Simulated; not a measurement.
CaMg

```cif
data_structure
_symmetry_space_group_name_H-M 'P 1'
_symmetry_Int_Tables_number 1
_cell_length_a 6.0021
_cell_length_b 6.1112
_cell_length_c 3.8583
_cell_angle_alpha 90.000
_cell_angle_beta 90.000
_cell_angle_gamma 90.000
_cell_volume 141.52
loop_
_atom_site_label
_atom_site_type_symbol
_atom_site_fract_x
_atom_site_fract_y
_atom_site_fract_z
_atom_site_occupancy
Ca1 Ca 0.00000 0.00000 0.00000 1
Ca2 Ca 0.50000 0.50000 0.00000 1
Mg1 Mg 0.00000 0.50000 0.50000 1
Mg2 Mg 0.50000 0.00000 0.50000 1
```

Space group Cmmm; a structure from a database of computed crystals, not necessarily the ambient phase; changed on purpose from its base cell (engineering shear strain xy -0.0200, equal normal strain along x and y +0.1100); computed pressure about −4 GPa in this cell.

Method: DFT LDA, scalar-relativistic, plane waves, PAW.

Core electrons are frozen (PAW), and the valence fields are smoothed inside the atomic spheres.

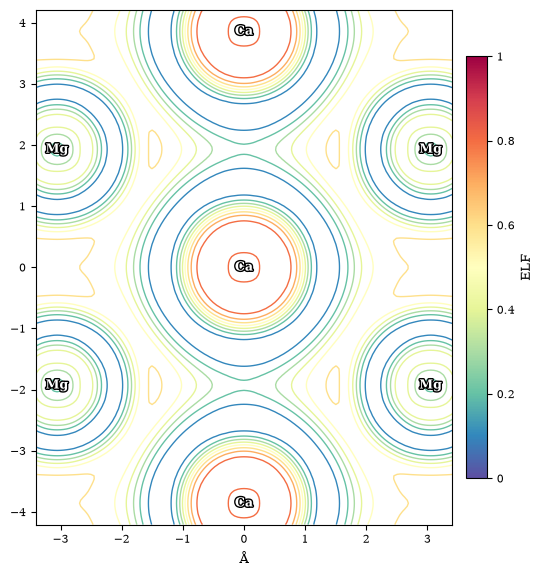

Figure 1. ELF on the (100) plane of the conventional cell.

Question: What does the map show?

Answer:
- The plane passes through Ca and Mg nuclei.
- Ca–Ca (3.86 Å): the ELF is about 0.20 at the midpoint (no localised pair shows between them).
- Ca–Mg (3.61 Å): the ELF is about 0.40 at the midpoint.
- The features right at Ca lie inside the PAW spheres, where the map follows smoothed inner orbitals and isn't to be read closely.

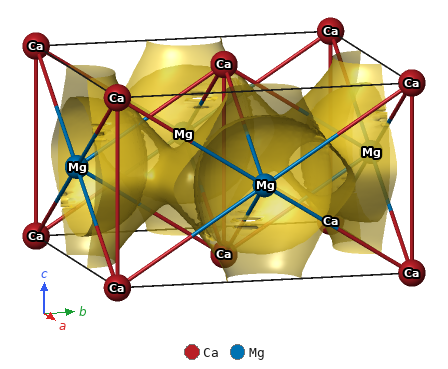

Figure 2. Isosurface of the ELF at 0.55 (yellow), seen slightly off an axis. Only the valence region is drawn (cores and ρ < 0.01 e/Å³ removed). Sticks mark near contacts.

Question: What do the ELF domains correspond to?

Answer: The ELF exceeds this value in one network that runs through the whole crystal, counted in one cell of 4 atoms. Any copies at cell faces, edges or corners count once. Profiles from the grid: Ca–Mg (3.57 Å): the ELF is about 0.40 at the midpoint.

Question: Does the calculation make it a metal, or give it a gap?

Answer: It is gapless in this calculation (a metal or semimetal).

The LDA single point behind this (2 atoms in its input) took 14 s (wall time) on one thread of Intel Xeon Platinum 8488C (Sapphire Rapids), with a peak memory of 0.62 GiB. The command was `dft run input.yaml --threads 1 --pin off --max-ram 2048MiB --backend cpu --events-out ev --progress --plain --runs-dir out`. The host was shared, so the time is rough. The program was a development build.
